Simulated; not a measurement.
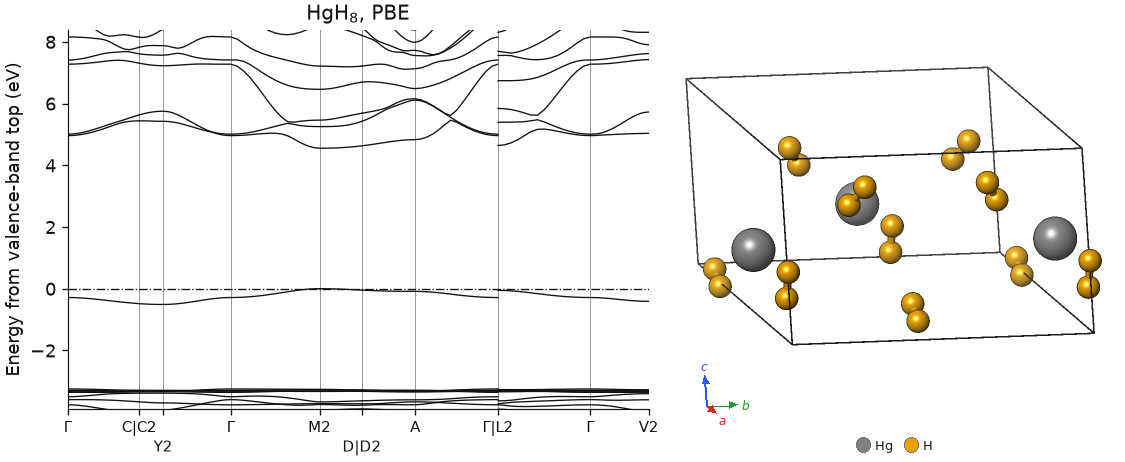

Band structure, beside the structure. Energies are counted from the top of the valence band.

The input:

```
crystal:
  lattice:
    - [5.8485014302, -3.9422960716, 0.5115707309]
    - [5.8485014302, 3.9422960716, 0.5115707309]
    - [-1.8995446664, 0.0, 4.3916090436]
  atoms:
    - { symbol: Hg, position: [0.3684005791, 0.3684005791, 0.6491701104] }
    - { symbol: H, position: [0.7817851128, 0.3753431124, 0.2016868063] }
    - { symbol: H, position: [0.8740288671, 0.3843290491, 0.3187138592] }
    - { symbol: H, position: [0.3843290491, 0.8740288671, 0.3187138592] }
    - { symbol: H, position: [0.3753431124, 0.7817851128, 0.2016868063] }
    - { symbol: H, position: [0.7701713917, 0.7701713917, 1.0218588872] }
    - { symbol: H, position: [0.0293224492, 0.0293224492, 0.7629248447] }
    - { symbol: H, position: [0.8182344866, 0.8182344866, 0.9490691659] }
    - { symbol: H, position: [-0.0087570079, -0.0087570079, 0.6039536107] }
basis:
  ecutwfc: 420
kpoints:
  mp_grid: { grid: [4, 4, 6] }
  band_path:
    path:
      - [[0.0, 0.0, 0.0], [-0.37519211, 0.37519211, 0.0]]
      - [[0.37519211, 0.62480789, 0.0], [0.5, 0.5, 0.0], [0.0, 0.0, 0.0], [0.5, 0.5, -0.5], [0.27826389, 0.72173611, -0.5]]
      - [[-0.27826389, 0.27826389, -0.5], [0.0, 0.0, -0.5], [0.0, 0.0, 0.0]]
      - [[0.0, 0.5, -0.5], [0.0, 0.0, 0.0], [0.0, 0.5, 0.0]]
    npoints: 14
hamiltonian:
  xc: pbe
scf:
  occupations: { method: gaussian, width: 0.02 }
  n_extra_bands: 22
output:
  forces: true
  stress: true
  eigenvalues: true
  populations: true
  dos: { projected: true, de: 0.02, nscf_kmesh: { grid: [6, 6, 9] } }
  bader: true
  write_density: true
  write_potential: true
  elf: true
  volumetric_format: npy
```

Command:
```bash
dft run input.yaml --threads 1 --pin off --max-ram 2560MiB --backend cpu --events-out ev --progress --plain --runs-dir out
```

**What does the band structure say about the gap?**

The material is gapped. The gap along this path is 4.55 eV and direct: both edges lie at M2.

**How many bands meet at the valence-band top?**

The top valence level at M2 is a single band, not degenerate (spin aside).

The structure is an invented one, so it need not be a known or stable phase. Spin-orbit coupling is left out, which matters for Hg.

Time and hardware: the PBE single point behind this (9 atoms in its input) took 2.8 min on one thread of AMD EPYC 7B13 (Zen 3), with a peak memory of 0.81 GiB. The host was shared, so the time is rough. The program was a development build.
